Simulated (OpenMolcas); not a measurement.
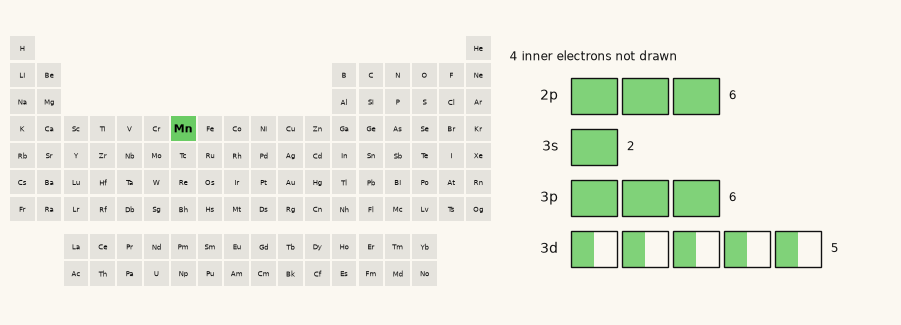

Left, the place of manganese in the periodic table; right, the outer shells of the leading configuration of the lowest level: a box for each of the 2l + 1 orbitals, shaded by the share of the shell that is filled, with the electron count at the right.

**Multiconfigurational calculation for Mn²⁺ (part 1 of 2)**

Mn²⁺, among 6 point charges of −2.2 e at 1.71 Å, tetragonal octahedron (D4h), axial distortion 1.13, whose field is part of the energies. Computed at this level: state-averaged CASSCF, active space 5 electrons in the shell 3d, basis ANO-RCC-VDZP, DKH2 scalar Hamiltonian, spin-orbit coupling by RASSI with atomic mean-field integrals (OpenMolcas).

### Input file
```
&GATEWAY
Coord
1

Mn 0.0 0.0 0.0
Basis=ANO-RCC-VDZP
Group=XYZ
NoMove
AngMom=0.0 0.0 0.0
AMFI
XField
3 Angstrom 0
1.710000 0.000000 0.000000 -2.200000
0.000000 1.710000 0.000000 -2.200000
0.000000 0.000000 1.932300 -2.200000
&SEWARD
&RASSCF
FileOrb=start.orb
Symmetry=1
Spin=6
nActEl=5 0 0
Inactive=3 6
Ras2=5 0
CIRoot=1 1 1
SDav=1
CIMx=300
Iter=120 100
PrWF=0.3
OrbListing=Nothing
MaxOrb=0
SupSym
1
10 4 5 6 7 8 11 12 13 14 15
0
>>> COPY $Project.JobIph JOB001
&RASSCF
FileOrb=start.orb
Symmetry=1
Spin=4
nActEl=5 0 0
Inactive=3 6
Ras2=5 0
CIRoot=24 24 1
SDav=24
CIMx=300
Iter=120 100
PrWF=0.3
OrbListing=Nothing
MaxOrb=0
SupSym
1
10 4 5 6 7 8 11 12 13 14 15
0
>>> COPY $Project.JobIph JOB002
&RASSCF
FileOrb=start.orb
Symmetry=1
Spin=2
nActEl=5 0 0
Inactive=3 6
Ras2=5 0
CIRoot=75 75 1
SDav=75
CIMx=300
Iter=120 100
PrWF=0.3
OrbListing=Nothing
MaxOrb=0
SupSym
1
10 4 5 6 7 8 11 12 13 14 15
0
>>> COPY $Project.JobIph JOB003
&RASSI
NrOfJobIphs=3 1 24 75
1
1 2 3 4 5 6 7 8 9 10 11 12 13 14 15 16 17 18 19 20 21 22 23 24
1 2 3 4 5 6 7 8 9 10 11 12 13 14 15 16 17 18 19 20 21 22 23 24 25 26 27
28 29 30 31 32 33 34 35 36 37 38 39 40 41 42 43 44 45 46 47 48 49 50 51
52 53 54 55 56 57 58 59 60 61 62 63 64 65 66 67 68 69 70 71 72 73 74 75
IphNames
JOB001
JOB002
JOB003
EJob
SpinOrbit
DIPRint=1.0
SOCoupling=1000.0
Subsets=2
Property=9
'ANGMOM' 1 'ANGMOM' 2 'ANGMOM' 3 'MLTPL  1' 1 'MLTPL  1' 2 'MLTPL  1' 3
'AMFI' 1 'AMFI' 2 'AMFI' 3
SOProperty=3
'ANGMOM' 1 'ANGMOM' 2 'ANGMOM' 3
```

The file start.orb holds starting orbitals from an earlier step. A driver script formed the levels outside the program, from RASSI's spin-orbit matrix and the active-space energies, averaged over the components of each term or state.

Hardware: 1 thread of Arm Neoverse V1, 24 GiB of memory available, shared host.

Run as:
```bash
OMP_NUM_THREADS=1 MOLCAS_MEM=1689 MOLCAS_PROJECT=a pymolcas a.inp > a.log  # once for each step of the input, in one work folder
```

### Output (extracts)
```
--- SEWARD ---
Basis set label: MN.ANO-RCC...5S4P2D1F.

      Electronic valence basis set:
      ------------------
      Associated Effective Charge  25.000000 au
      Associated Actual Charge     25.000000 au
      Nuclear Model: Point charge

      Shell  nPrim  nBasis  Cartesian Spherical Contaminant
         s      21       5        X
         p      15       4        X
         d      10       2                 X
         f       6       1                 X
                  Relativistic Douglas-Kroll-Hess integrals:
                    - DKH order of Hamiltonian: 2
                    - DKH order of Properties : 0
                  Atomic mean-field integrals
--- RASSCF ---
Wave function specifications:
      -----------------------------

      Number of closed shell electrons          18
      Number of electrons in active shells       5
      Max number of holes in RAS1 space          0
      Max nr of electrons in RAS3 space          0
      Number of inactive orbitals                9
      Number of active orbitals                  5
      Number of secondary orbitals              20
      Spin quantum number                      2.5
      State symmetry                             1
Orbital specifications:
      -----------------------

      Symmetry species                           1   2
                                                ag  au
      Frozen orbitals                            0   0
      Inactive orbitals                          3   6
      Active orbitals                            5   0
      RAS1 orbitals                              0   0
      RAS2 orbitals                              5   0
      RAS3 orbitals                              0   0
      Secondary orbitals                         7  13
      Deleted orbitals                           0   0
      Number of basis functions                 15  19
      Number of CSFs                             1
      Number of root(s) required                 1
      Iter CI   SX   CI       RASSCF       Energy    max ROT     max BLB   max BLB  Level Ln srch  Step   QN
          iter iter root      energy       change     param      element    value   shift minimum  type update
 Nr of preliminary CI iterations:   1
      Total energies have been shifted. Add                -1000.00 au
        1   1    6    1  -164.46372342    0.00E+00  -1.20E-01*   8  15 1  1.52E-01*  0.00   0.00    SX    NO
        2   1    7    1  -164.48328425   -1.96E-02*  6.27E-02    6  12 2  1.02E-01*  0.00   0.00    SX    NO
        3   1    6    1  -164.48476414   -1.48E-03* -4.68E-02    5  11 2 -9.05E-02*  0.00   0.00    SX    NO
        4   1    6    1  -164.48640057   -1.64E-03*  4.46E-02    6  12 2  8.23E-02*  0.00   0.00    SX    NO
        5   1    6    1  -164.48686719   -4.67E-04* -1.99E-02    4  10 2 -7.63E-02*  0.00   0.51    LS   YES
        6   1    5    1  -164.49229193   -5.42E-03* -2.13E-03    4  10 2 -5.21E-03*  0.00   1.09    QN   YES
        7   1    4    1  -164.49233210   -4.02E-05*  1.07E-04    6  12 2  3.72E-04*  0.00   0.96    QN   YES
        8   1    4    1  -164.49233219   -8.47E-08* -1.58E-05    6  12 2  2.48E-05   0.00   1.05    QN   YES
        9   1    3    1  -164.49233219   -8.97E-10  -2.63E-06    6  13 1  2.69E-06   0.00   1.12    QN   YES
      Convergence after  9 iterations
       10   1    3    1  -164.49233219   -1.84E-11  -2.63E-06    6  12 2 -4.18E-07   0.00   1.12    QN   YES
      Natural orbitals and occupation numbers for root  1
      sym 1:   1.000000   1.000000   1.000000   1.000000   1.000000
::    RASSCF root number  1 Total energy:  -1164.49233219
--- RASSCF ---
Wave function specifications:
      -----------------------------

      Number of closed shell electrons          18
      Number of electrons in active shells       5
      Max number of holes in RAS1 space          0
      Max nr of electrons in RAS3 space          0
      Number of inactive orbitals                9
      Number of active orbitals                  5
      Number of secondary orbitals              20
      Spin quantum number                      1.5
      State symmetry                             1
Orbital specifications:
      -----------------------

      Symmetry species                           1   2
                                                ag  au
      Frozen orbitals                            0   0
      Inactive orbitals                          3   6
      Active orbitals                            5   0
      RAS1 orbitals                              0   0
      RAS2 orbitals                              5   0
      RAS3 orbitals                              0   0
      Secondary orbitals                         7  13
      Deleted orbitals                           0   0
      Number of basis functions                 15  19
      Number of CSFs                            24
      Number of root(s) required                24
      Iter CI   SX   CI       RASSCF       Energy    max ROT     max BLB   max BLB  Level Ln srch  Step   QN
          iter iter root      energy       change     param      element    value   shift minimum  type update
 Nr of preliminary CI iterations:   1
      Total energies have been shifted. Add                -1000.00 au
        1   1    3    0  -164.31053760    0.00E+00   2.17E-02    8  15 1 -2.57E-02*  0.00   0.00    SX    NO
        2   1    6    0  -164.31127836   -7.41E-04* -1.64E-02    4  12 2 -3.48E-02*  0.00   0.00    SX    NO
        3   1    6    0  -164.31139275   -1.14E-04*  1.63E-02    5  11 2  2.79E-02*  0.00   0.00    SX    NO
        4   1    6    0  -164.31144726   -5.45E-05* -1.54E-02    5  11 2 -2.75E-02*  0.00   0.00    SX    NO
        5   1    6    0  -164.31152618   -7.89E-05*  7.25E-03    5  11 2  2.60E-02*  0.00   0.51    LS   YES
        6   1    5    0  -164.31214604   -6.20E-04*  2.10E-04    5  11 2  8.55E-04*  0.00   1.03    QN   YES
        7   1    4    0  -164.31214661   -5.70E-07*  2.44E-06    6  10 2  1.48E-05   0.00   1.01    QN   YES
        8   1    2    0  -164.31214661   -8.73E-11  -2.92E-07    5  11 2  8.17E-07   0.00   1.03    QN   YES
      Convergence after  8 iterations
        9   1    2    0  -164.31214661   -2.27E-13  -2.92E-07    7  14 1  7.50E-08   0.00   1.03    QN   YES
      Natural orbitals and occupation numbers for root  1
      sym 1:   1.019893   1.937220   0.061100   0.983012   0.998775
      Natural orbitals and occupation numbers for root  2
      sym 1:   1.019893   0.061100   0.998775   1.937220   0.983012
      Natural orbitals and occupation numbers for root  3
      sym 1:   1.946584   0.053416   1.000000   1.000000   1.000000
::    RASSCF root number  1 Total energy:  -1164.39516508
::    RASSCF root number  2 Total energy:  -1164.39516508
::    RASSCF root number  3 Total energy:  -1164.39242159
::    RASSCF root number  4 Total energy:  -1164.37030796
::    RASSCF root number  5 Total energy:  -1164.37030796
::    RASSCF root number  6 Total energy:  -1164.35647542
::    RASSCF root number  7 Total energy:  -1164.35451566
::    RASSCF root number  8 Total energy:  -1164.35186419
::    RASSCF root number  9 Total energy:  -1164.34980808
::    RASSCF root number 10 Total energy:  -1164.33981313
::    RASSCF root number 11 Total energy:  -1164.33981313
::    RASSCF root number 12 Total energy:  -1164.32460497
::    RASSCF root number 13 Total energy:  -1164.32153082
::    RASSCF root number 14 Total energy:  -1164.31327866
::    RASSCF root number 15 Total energy:  -1164.29619839
::    RASSCF root number 16 Total energy:  -1164.29619839
::    RASSCF root number 17 Total energy:  -1164.29505367
::    RASSCF root number 18 Total energy:  -1164.25156060
::    RASSCF root number 19 Total energy:  -1164.25156060
::    RASSCF root number 20 Total energy:  -1164.24746320
::    RASSCF root number 21 Total energy:  -1164.24719007
::    RASSCF root number 22 Total energy:  -1164.22572512
::    RASSCF root number 23 Total energy:  -1164.20274843
::    RASSCF root number 24 Total energy:  -1164.20274843
--- RASSCF ---
Wave function specifications:
      -----------------------------

      Number of closed shell electrons          18
      Number of electrons in active shells       5
      Max number of holes in RAS1 space          0
      Max nr of electrons in RAS3 space          0
      Number of inactive orbitals                9
      Number of active orbitals                  5
      Number of secondary orbitals              20
      Spin quantum number                      0.5
      State symmetry                             1
Orbital specifications:
      -----------------------

      Symmetry species                           1   2
                                                ag  au
      Frozen orbitals                            0   0
      Inactive orbitals                          3   6
      Active orbitals                            5   0
      RAS1 orbitals                              0   0
      RAS2 orbitals                              5   0
      RAS3 orbitals                              0   0
      Secondary orbitals                         7  13
      Deleted orbitals                           0   0
      Number of basis functions                 15  19
      Number of CSFs                            75
      Number of root(s) required                75
      Iter CI   SX   CI       RASSCF       Energy    max ROT     max BLB   max BLB  Level Ln srch  Step   QN
          iter iter root      energy       change     param      element    value   shift minimum  type update
 Nr of preliminary CI iterations:   1
      Total energies have been shifted. Add                -1000.00 au
        1   1    4    0  -164.20499194    0.00E+00   1.23E-02    6  13 1 -1.36E-02*  0.00   0.00    SX    NO
        2   1    6    0  -164.20524944   -2.58E-04*  9.48E-03    4  12 2 -2.07E-02*  0.00   0.00    SX    NO
        3   1    6    0  -164.20528033   -3.09E-05* -9.61E-03    5  11 2  1.68E-02*  0.00   0.00    SX    NO
        4   1    6    0  -164.20529642   -1.61E-05* -9.18E-03    5  11 2 -1.67E-02*  0.00   0.00    SX    NO
        5   1    6    0  -164.20531767   -2.13E-05*  4.41E-03    5  11 2  1.60E-02*  0.00   0.51    LS   YES
        6   1    4    0  -164.20555717   -2.39E-04* -8.41E-05    5  11 2  3.10E-04*  0.00   1.02    QN   YES
        7   1    3    0  -164.20555725   -8.65E-08* -1.21E-06    3   9 1  2.08E-06   0.00   1.01    QN   YES
        8   1    2    0  -164.20555725   -1.11E-11   1.21E-07    4   9 2  4.60E-07   0.00   1.15    QN   YES
      Convergence after  8 iterations
        9   1    2    0  -164.20555725   -1.36E-12   1.21E-07    4   9 2  2.75E-08   0.00   1.15    QN   YES
      Natural orbitals and occupation numbers for root  1
      sym 1:   1.042207   1.914190   0.042819   1.914190   0.086595
      Natural orbitals and occupation numbers for root  2
      sym 1:   1.813271   1.800668   0.039605   1.130302   0.216154
      Natural orbitals and occupation numbers for root  3
      sym 1:   1.800668   1.130302   0.216154   1.813271   0.039605
::    RASSCF root number  1 Total energy:  -1164.36296847
::    RASSCF root number  2 Total energy:  -1164.35029087
::    RASSCF root number  3 Total energy:  -1164.35029087
::    RASSCF root number  4 Total energy:  -1164.32849463
::    RASSCF root number  5 Total energy:  -1164.32720897
::    RASSCF root number  6 Total energy:  -1164.32720897
::    RASSCF root number  7 Total energy:  -1164.32532858
::    RASSCF root number  8 Total energy:  -1164.32266037
::    RASSCF root number  9 Total energy:  -1164.31607760
::    RASSCF root number 10 Total energy:  -1164.31607760
::    RASSCF root number 11 Total energy:  -1164.31475573
::    RASSCF root number 12 Total energy:  -1164.31429314
::    RASSCF root number 13 Total energy:  -1164.29505542
::    RASSCF root number 14 Total energy:  -1164.29505542
::    RASSCF root number 15 Total energy:  -1164.29244142
::    RASSCF root number 16 Total energy:  -1164.28731984
::    RASSCF root number 17 Total energy:  -1164.28420200
::    RASSCF root number 18 Total energy:  -1164.28378506
::    RASSCF root number 19 Total energy:  -1164.28346589
::    RASSCF root number 20 Total energy:  -1164.28346589
::    RASSCF root number 21 Total energy:  -1164.27246431
::    RASSCF root number 22 Total energy:  -1164.27118450
::    RASSCF root number 23 Total energy:  -1164.27118450
::    RASSCF root number 24 Total energy:  -1164.26207247
::    RASSCF root number 25 Total energy:  -1164.25685391
::    RASSCF root number 26 Total energy:  -1164.25614120
::    RASSCF root number 27 Total energy:  -1164.25422612
::    RASSCF root number 28 Total energy:  -1164.25422612
::    RASSCF root number 29 Total energy:  -1164.24932125
::    RASSCF root number 30 Total energy:  -1164.24416946
```

(Continued in part 2.) Outcome of the run: converged.

Time and hardware: the OpenMolcas run behind this took 26 s on one thread of Arm Neoverse V1. The machine was shared with other jobs.
